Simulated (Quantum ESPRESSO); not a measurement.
# Near-edge structure at the Ti K edge of TiCl3 (P-31m), part 3 of 4

What does one-electron theory with a core hole give for the Ti K edge of TiCl3 (P-31m)?

Quantum ESPRESSO 7.5; X-ray absorption near-edge structure, plane-wave PAW PBEsol, one-electron final states by a Lanczos continued fraction.

So far. Step 8 (Spectrum with XCH, Ti atom 1): Main maxima below 30 eV (height): 9.6 eV (2.43), 13.0 eV (1.23), 19.8 eV (1.69), 25.8 eV (1.40) and 27.9 eV (1.68). A K edge sees empty p states. The first eV above the zero hold little dipole weight, as the lowest empty bands are of d character; the main edge, of 4p character, rises through 0.6 near 6 eV above the zero. Step 8 (Spectrum with XCH, Ti atom 1): The total-energy difference is 4979.36 eV.

**9. Another broadening**

The final state's lifetime shortens with energy, so measured features broaden above the edge; the saved Lanczos coefficients are redrawn with a width that grows.

The input, xspectra_plot.in:

```
&input_xspectra
   calculation='xanes_dipole', edge='K'
   prefix='x', outdir='tmp', xiabs=1, xe0=3.3619
   xonly_plot=.true., x_save_file='xanes.sav'
   xniter=3000, xcheck_conv=20, xerror=0.005
   xcoordcrys=.false., xepsilon(1)=1, xepsilon(2)=0, xepsilon(3)=0
/
&plot
   xnepoint=413, xemin=-10, xemax=45, terminator=.true., cut_occ_states=.true.
   gamma_mode='variable', gamma_energy(1)=4, gamma_energy(2)=25, gamma_value(1)=0.47, gamma_value(2)=4
/
&pseudos
   filecore='../Ti.wfc'
/
&cut_occ
   cut_desmooth=0.1, cut_stepl=0.05, cut_stepu=0.05, cut_ierror=1e-5
/
5 5 4 0 0 0
```

Run with:

```console
OMP_NUM_THREADS=1 xspectra.x -in xspectra_plot.in > xspectra_plot.out
```

Log:

```text
     [... banner and references ...]
Reading input_file
     -------------------------------------------------------------------------

     calculation: xanes_dipole

     xonly_plot: TRUE
        => only the spectrum plot

     main plot parameters:
        cut_occ_states: TRUE
        gamma_mode:  variable
        -> first, constant up to point ( 4.00, 0.47) [eV]
        -> then, linear up to point (25.00, 4.00) [eV]
        -> finally, constant up to xemax
        xemin [eV]: -10.00
        xemax [eV]:  45.00
        xnepoint:  413
[...]
xemin [eV]: -10.00
        xemax [eV]:  45.00
        xnepoint:  413
        energy-dependent broadening parameter:
         -> first, constant up to point ( 4.00, 0.47) [eV]
         -> then, linear up to point (25.00, 4.00) [eV]
         -> finally, constant up to xemax
        Core level energy [eV]:  -4966.
         (from electron binding energy of neutral atoms in X-ray data booklet)

     Cross-section successfully written in xanes.dat

     -------------------------------------------------------------------------
                                END JOB XSpectra
     -------------------------------------------------------------------------
[key lines of the parts left out:]
Fermi level [eV]:   3.7199
```

Run time: 3.8 s. Hardware: 1 MPI rank of Intel Xeon at 2.60GHz (Ice Lake), shared host; peak memory 0.05 GiB.

With a Lorentzian half width 0.47 eV up to 4 eV, rising linearly to 4 eV at 25 eV, the maxima are 9.4 eV (1.81), 20.3 eV (1.36) and 28.3 eV (1.35).

**10. The atom with a core hole**

The transition-state run needs a data set with half a core electron removed.

The input, Ti.pbesol-nx-kjpaw-1shch.ld1.in:

```
&input
   title='Ti', zed=22., rel=1, iswitch=3, dft='PBESOL',
   config='1s1.5 2s2 2p6 3s2 3p6 4s2 4p0 3d2.5'
/
&inputp
   file_pseudopw='Ti.pbesol-nx-kjpaw-1shch.UPF', author='',
   lpaw=.true.,
   pseudotype=3,
   lloc=-1,
   rcloc=2.55,
   which_augfun='PSQ',
   rmatch_augfun_nc=.true.,
   nlcc=.true.,
   new_core_ps=.true.,
   rcore=1.3,
   tm=.true.,
   zval=4.5,
   lgipaw_reconstruction=.true., use_paw_as_gipaw=.true.
/
6
4S  1  0  2.00  0.00  2.00  2.75  0.0
4S  1  0  0.00  3.00  2.00  2.75  0.0
4P  2  1  0.00  0.00  2.00  2.75  0.0
4P  2  1  0.00  3.00  2.00  2.75  0.0
3D  3  2  2.50  0.00  1.20  2.30  0.0
3D  3  2  0.00  0.30  1.20  2.30  0.0
```

Run with:

```console
ld1.x < Ti.pbesol-nx-kjpaw-1shch.ld1.in > Ti.pbesol-nx-kjpaw-1shch.ld1.out
```

Log:

```text
     [... banner and references ...]
PAW data will be used for GIPAW calculation
     --------------------------- All-electron run ----------------------------

     Ti
     scalar relativistic calculation

     atomic number is 22.00
     dft =PBESOL   lsd =0 sic =0 latt =0  beta=0.20 tr2=1.0E-14
     Exchange-correlation= PBESOL
                           (   1   4  10   8   0   0   0)
     mesh =1177 r(mesh) = 100.37945 a.u. xmin = -7.00 dx = 0.01250
     1 Ry =  13.60569312 eV, c = 137.03599908

     n l     nl                  e(Ry)          e(Ha)          e(eV)
[...]
3 2     3D   1( 2.50)       -0.35930       -0.35930        0.00000

     eps = 5.2E-18  iter =  4

     Etot =   -1524.436398 Ry,    -762.218199 Ha,  -20741.013814 eV
     Etotps =   -80.567760 Ry,     -40.283880 Ha,   -1096.180221 eV

     Ekin =      24.136059 Ry,      12.068030 Ha,     328.387818 eV
     Encl =     -37.185248 Ry,     -18.592624 Ha,    -505.931072 eV
     Ehrt =       8.231257 Ry,       4.115629 Ha,     111.991957 eV
     Ecxc =     -75.749829 Ry,     -37.874914 Ha,   -1030.628925 eV
     (Ecc =     -16.316080 Ry,      -8.158040 Ha,    -221.991573 eV)

     ---------------------- End of pseudopotential test ----------------------
```

Elapsed: 0.94 s, on 1 MPI rank; peak memory 0.13 GiB.

**11. Cell with HCH, Ti atom 1**

The holes are 6.1 Å apart. Half a hole is Slater's transition state, a compromise that weakens the attraction.

Changed against the first core-hole run: core hole from full to half.

The input, scf.in:

```
&control
   calculation='scf', prefix='x', pseudo_dir='../pp', outdir='tmp', tprnfor=.true.
/
&system
   ibrav=0, nat=8, ntyp=3, nbnd=31
   ecutwfc=45, ecutrho=310
   occupations='smearing', smearing='mv', degauss=0.015
   tot_charge=0.5
/
&electrons
   conv_thr=8.0e-08, electron_maxstep=120
   mixing_beta=0.5
/
ATOMIC_SPECIES
Ti0 1.0 Ti.pbesol-nx-kjpaw-1shch.UPF
Ti 1.0 Ti.pbesol-nx-kjpaw.UPF
Cl 1.0 Cl.pbesol-nl-kjpaw.UPF
CELL_PARAMETERS angstrom
  3.06923837 -5.31607679 0.00000000
  -3.06923837 -5.31607679 0.00000000
  0.00000000 0.00000000 -6.35003800
ATOMIC_POSITIONS crystal
Ti0  0.66666667 0.66666667 0.00000000
Ti   0.33333333 0.33333333 0.00000000
Cl   0.35695999 0.00000000 0.77807100
Cl   0.64304001 0.35695999 0.77807100
Cl   0.35695999 0.64304001 0.22192900
Cl   0.64304001 0.00000000 0.22192900
Cl   0.00000000 0.64304001 0.77807100
Cl   0.00000000 0.35695999 0.22192900
K_POINTS automatic
5 5 4 0 0 0
```

Run with:

```console
OMP_NUM_THREADS=1 mpirun --oversubscribe --bind-to none -np 4 pw.x -nk 4 -in scf.in > scf.out
```

Log:

```text
     [... banner and references ...]
[banner, memory and clock lines left out]
using ibrav=0 with symmetry is DISCOURAGED, use correct ibrav instead

     G-vector sticks info

     bravais-lattice index     =            0
     lattice parameter (alat)  =      11.6000  a.u.
     unit-cell volume          =    1398.3787 (a.u.)^3
     number of atoms/cell      =            8
     number of atomic types    =            3
     number of electrons       =        50.00
     number of Kohn-Sham states=           31
     kinetic-energy cutoff     =      45.0000  Ry
     charge density cutoff     =     310.0000  Ry
     scf convergence threshold =      8.0E-08
     mixing beta               =       0.5000
     number of iterations used =            8  plain     mixing
     Exchange-correlation= SLA  PW   PSX  PSC
                           (   1   4  10   8   0   0   0)

     celldm(1)=  11.600040  celldm(2)=   0.000000  celldm(3)=   0.000000
     celldm(4)=   0.000000  celldm(5)=   0.000000  celldm(6)=   0.000000

     crystal axes: (cart. coord. in units of alat)
               a(1) = (   0.500000  -0.866025   0.000000 )
               a(2) = (  -0.500000  -0.866025   0.000000 )
               a(3) = (   0.000000   0.000000  -1.034465 )

     reciprocal axes: (cart. coord. in units 2 pi/alat)
               b(1) = (  1.000000 -0.577350  0.000000 )
               b(2) = ( -1.000000 -0.577350 -0.000000 )
               b(3) = (  0.000000 -0.000000 -0.966683 )

     PseudoPot. #1 for Ti:     Pseudo is Projector augmented-wave + core cor, Zval =  4.5

     PseudoPot. #2 for Ti:     Pseudo is Projector augmented-wave + core cor, Zval =  4.0

[...]
total energy              =    -635.30640078 Ry
     estimated scf accuracy    <       0.00000049 Ry

     iteration # 13     ecut=    45.00 Ry     beta= 0.50
     Davidson diagonalization with overlap
     ethr =  9.71E-10,  avg # of iterations =  7.4

     End of self-consistent calculation

          k = 0.0000-0.0000 0.0000 (  7153 PWs)   bands (ev):

   -13.1248 -12.4297 -12.2874 -12.2874 -12.2323 -12.2323  -2.5862  -2.4780
    -1.7965  -1.7965  -1.7367  -1.7367  -1.4167  -1.3464  -1.3464  -0.8405
    -0.6965  -0.6965  -0.0974   0.2353   0.2353   0.4395   0.6370   0.6370
     3.2575   3.2661   3.2661   3.4230   3.5895   3.5895   4.8277

     [... bands of 16 further k-points ...]

     the Fermi energy is     3.1458 ev

!    total energy              =    -635.30640107 Ry
     total all-electron energy =     -8761.487973 Ry
     estimated scf accuracy    <       0.00000005 Ry
     smearing contrib. (-TS)   =      -0.01048634 Ry
     internal energy E=F+TS    =    -635.29591474 Ry

     The total energy is F=E-TS. E is the sum of the following terms:
     one-electron contribution =     -42.10043839 Ry
     hartree contribution      =      45.34118953 Ry
     xc contribution           =     -81.73453527 Ry
     ewald contribution        =    -151.33278158 Ry
     one-center paw contrib.   =    -405.46934903 Ry

     convergence has been achieved in  13 iterations

     Forces acting on atoms (cartesian axes, Ry/au):

     atom    1 type  1   force =    -0.00000000   -0.00000000    0.00000000
     atom    2 type  2   force =     0.00000000   -0.00000000    0.00000000
     atom    3 type  3   force =     0.00735563   -0.00767335   -0.01949398
[...]
atom    7 type  3   force =     0.00296750    0.01020684   -0.01949398
     atom    8 type  3   force =    -0.00735563   -0.00767335    0.01949398

     Total force =     0.054388     Total SCF correction =     0.000353

     XML data file, charge density, pseudopotentials, collected wavefunctions
```

Wall time 37 s (4 MPI ranks); peak memory 0.26 GiB.

Energy with the hole: -119206.117 eV, cores included.

**12. Spectrum with HCH, Ti atom 1**

Changed against the first core-hole run: core hole from full to half.

The input, xspectra.in:

```
&input_xspectra
   calculation='xanes_dipole', edge='K'
   prefix='x', outdir='tmp', xiabs=1, xe0=3.1458
   xonly_plot=.false., x_save_file='xanes.sav'
   xniter=3000, xcheck_conv=20, xerror=0.005
   xcoordcrys=.false., xepsilon(1)=1, xepsilon(2)=0, xepsilon(3)=0
/
&plot
   xnepoint=413, xemin=-10, xemax=45, terminator=.true., cut_occ_states=.true.
   xgamma=0.4
/
&pseudos
   filecore='../Ti.wfc'
/
&cut_occ
   cut_desmooth=0.1, cut_stepl=0.05, cut_stepu=0.05, cut_ierror=1e-5
/
5 5 4 0 0 0
```

Run with:

```console
OMP_NUM_THREADS=1 mpirun --oversubscribe --bind-to none -np 4 xspectra.x -nk 4 -in xspectra.in > xspectra.out
```

Log:

```text
     [... banner and references ...]
Reading input_file

     calculation: xanes_dipole

     xepsilon  [cartesian coordinates]:   1.000000   0.000000   0.000000

     xonly_plot: FALSE
        => complete calculation: Lanczos + spectrum plot

     filecore (core-wavefunction file): ../Ti.wfc

     main plot parameters:
        cut_occ_states: TRUE
        gamma_mode:  constant
        -> using xgamma [eV]:  0.40
        xemin [eV]: -10.00
        xemax [eV]:  45.00
        xnepoint:  413
        xe0 [eV]:   3.145800 (energy zero read in input file)

[...]
Results of STEP 1 successfully written in x_save_file
     x_save_file name:
     ->  xanes.sav
     x_save_file version:  2

     ... End STEP 1 ...

     ... Begin STEP 2 ...

     The spectrum is calculated using the following parameters:
        xe0 [eV]:    3.1458
        the occupied states are elimintate from the spectrum
        xemin [eV]: -10.00
        xemax [eV]:  45.00
        xnepoint:  413
        constant broadening parameter [eV]:    0.400
        Core level energy [eV]:  -4966.
         (from electron binding energy of neutral atoms in X-ray data booklet)

     Cross-section successfully written in xanes.dat

     ... End STEP 2 ...

                                END JOB XSpectra
```

Elapsed: 2.1 min, on 4 MPI ranks; peak memory 0.2 GiB; 8.3 min of CPU time.

```
E (eV)  first run  this run
  -2.0       0.02      0.02
  -1.0       0.03      0.03
   0.0       0.05      0.06
   1.0       0.05      0.05
   2.0       0.06      0.06
   3.0       0.07      0.06
   4.0       0.10      0.09
   5.0       0.22      0.18
   6.0       0.83      0.62
   7.0       1.24      1.27
   8.0       1.64      1.54
   9.0       2.08      2.01
  10.0       2.29      2.46
  11.0       1.37      1.68
  12.0       1.12      1.11
  13.0       1.23      1.24
  14.0       1.22      1.24
  15.0       0.95      1.01
  16.0       0.96      0.96
  17.0       0.99      0.95
  18.0       1.33      1.25
  19.0       1.52      1.42
  20.0       1.67      1.69
  21.0       1.56      1.59
  22.0       1.44      1.53
  23.0       1.19      1.23
  24.0       1.09      1.16
  25.0       1.34      1.24
  26.0       1.37      1.39
  27.0       1.44      1.36
  28.0       1.68      1.64
  29.0       1.57      1.59
  30.0       1.49      1.57
  31.0       1.27      1.32
  32.0       1.38      1.41
```

Against the first run the r.m.s. difference is 6 %. The highest intensity below 24 eV goes from 9.6 eV (2.43) to 9.8 eV (2.50).

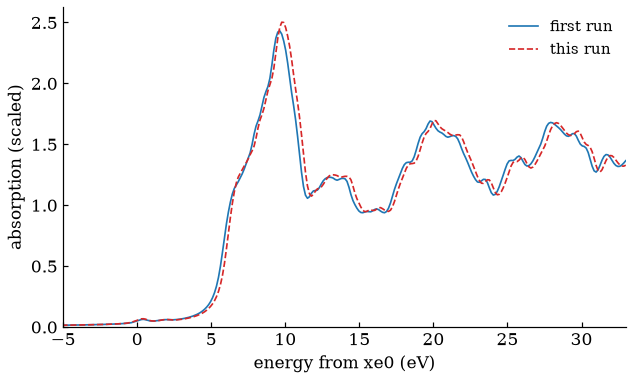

The effect of the change (core hole from full to half).

**13. Reference energy of the cell**

The cutoff changes for the next run, so it gets a reference energy of its own.

scf.in, as its differences from that of step 11:

```diff
@@ -4,6 +4,5 @@
 &system
-   ibrav=0, nat=8, ntyp=3, nbnd=31
-   ecutwfc=45, ecutrho=310
+   ibrav=0, nat=8, ntyp=2, nbnd=31
+   ecutwfc=20, ecutrho=120
    occupations='smearing', smearing='mv', degauss=0.015
-   tot_charge=0.5
 /
@@ -14,3 +13,2 @@
 ATOMIC_SPECIES
-Ti0 1.0 Ti.pbesol-nx-kjpaw-1shch.UPF
 Ti 1.0 Ti.pbesol-nx-kjpaw.UPF
@@ -22,3 +20,3 @@
 ATOMIC_POSITIONS crystal
-Ti0  0.66666667 0.66666667 0.00000000
+Ti   0.66666667 0.66666667 0.00000000
 Ti   0.33333333 0.33333333 0.00000000
```

Run with:

```console
OMP_NUM_THREADS=1 mpirun --oversubscribe --bind-to none -np 4 pw.x -nk 4 -in scf.in > scf.out
```

Log:

```text
     [... banner and references ...]
[banner, memory and clock lines left out]
using ibrav=0 with symmetry is DISCOURAGED, use correct ibrav instead

     G-vector sticks info

     bravais-lattice index     =            0
     lattice parameter (alat)  =      11.6000  a.u.
     unit-cell volume          =    1398.3787 (a.u.)^3
     number of atoms/cell      =            8
     number of atomic types    =            2
[...]
atom    1 type  1   force =     0.00000000    0.00000000    0.00000000
     atom    2 type  1   force =     0.00000000    0.00000000    0.00000000
     atom    3 type  2   force =    -0.00016693    0.00028913   -0.00433614
[...]
atom    7 type  2   force =    -0.00016693   -0.00028913   -0.00433614
     atom    8 type  2   force =     0.00016693    0.00028913    0.00433614

     Total force =     0.010653     Total SCF correction =     0.000351

     XML data file, charge density, pseudopotentials, collected wavefunctions
[key lines of the parts left out:]
!    total energy              =    -639.57824507 Ry
the Fermi energy is     3.7879 ev
convergence has been achieved in   8 iterations
```

Elapsed: 9.2 s, on 4 MPI ranks; peak memory 0.1 GiB; 36 s of CPU time.

The run finished; it serves as a test, and its numbers are not taken as the result.

**14. Cell with XCH, Ti atom 1**

This attempt departs from the first core-hole run: cutoff (Ry) to 20 and density cutoff (Ry) to 120.

scf.in, as its differences from that of step 13:

```diff
@@ -4,3 +4,3 @@
 &system
-   ibrav=0, nat=8, ntyp=2, nbnd=31
+   ibrav=0, nat=8, ntyp=3, nbnd=32
    ecutwfc=20, ecutrho=120
@@ -13,2 +13,3 @@
 ATOMIC_SPECIES
+Ti0 1.0 Ti.pbesol-nx-kjpaw-1sch.UPF
 Ti 1.0 Ti.pbesol-nx-kjpaw.UPF
@@ -20,3 +21,3 @@
 ATOMIC_POSITIONS crystal
-Ti   0.66666667 0.66666667 0.00000000
+Ti0  0.66666667 0.66666667 0.00000000
 Ti   0.33333333 0.33333333 0.00000000
```

Log:

```text
     [... banner and references ...]
[banner, memory and clock lines left out]
using ibrav=0 with symmetry is DISCOURAGED, use correct ibrav instead

     G-vector sticks info

     bravais-lattice index     =            0
     lattice parameter (alat)  =      11.6000  a.u.
     unit-cell volume          =    1398.3787 (a.u.)^3
     number of atoms/cell      =            8
     number of atomic types    =            3
[...]
atom    1 type  1   force =    -0.00000000   -0.00000000    0.00000000
     atom    2 type  2   force =     0.00000000    0.00000000    0.00000000
     atom    3 type  3   force =     0.00086924   -0.00280716   -0.01041598
[...]
atom    7 type  3   force =     0.00199645    0.00215636   -0.01041598
     atom    8 type  3   force =    -0.00086924   -0.00280716    0.01041598

     Total force =     0.026510     Total SCF correction =     0.000392

     XML data file, charge density, pseudopotentials, collected wavefunctions
[key lines of the parts left out:]
!    total energy              =    -631.43815443 Ry
the Fermi energy is     3.4602 ev
convergence has been achieved in  13 iterations
```

It took 14 s on 4 MPI ranks; peak memory 0.1 GiB; 55 s of CPU time.

The run finished. A setting was moved off its sound value on purpose, so it serves as a test and not as the result.

The fault put into the input: the cutoffs are far too low for these potentials.

[end of part 3 of 4]

[Banner, clock and machine lines of the logs are left out without a mark of their own.]

[Logs are printed without paths, hosts, clocks, repeated set-up lines and the standing remarks that a program may print on its own settings, such as how far it seeks lower states.]

[Hosts, paths, dates, database ids (printed as entryN), source tags and the programs' standing remarks are cut or masked in the printed files.]

[Lists of maxima count a maximum above −3 eV only where it reaches 4 % of the highest in the window and stands out from its surroundings by 2 % of it (1.5 % where it reaches 55 %); shoulders and weaker maxima are passed over, and of the rest the first, up to two pre-edge ones and the few strongest are named.]
